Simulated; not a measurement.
# O vacancy in La₂O₃: how the atoms around it move

An O vacancy in La₂O₃, a crystal with space group P3̄m1: charge state −1, in a supercell of 59 atoms whose total spin moment was set to 1 μB. The atoms were relaxed with PBEsol.

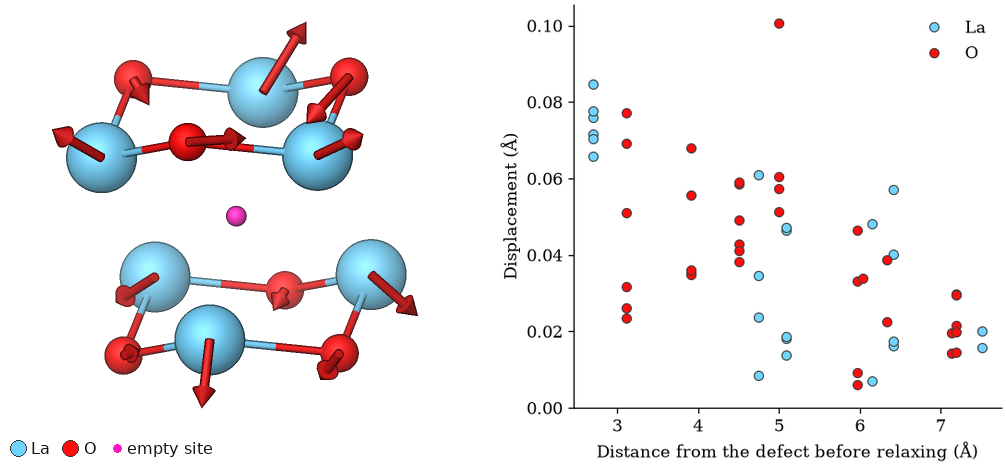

Left: the surroundings of the defect before relaxing, with arrows 18 times as long as the displacements. Right: how far each atom moves.

The nearest neighbours of the empty site are six La. Their distance from it grows from 2.70 to 2.77 Å on average. The largest displacement is 0.10 Å; beyond 3.9 Å, half the shortest distance between a defect and its periodic image, no atom moves by more than 0.11 Å.

Run time: 8.4 min on 4 threads of Arm Neoverse V2, shared host (relaxation of atoms, PBEsol, spin-polarised, La24O35, 59 atoms, charge -1, k-mesh 1×1×1, cutoff 420 eV).
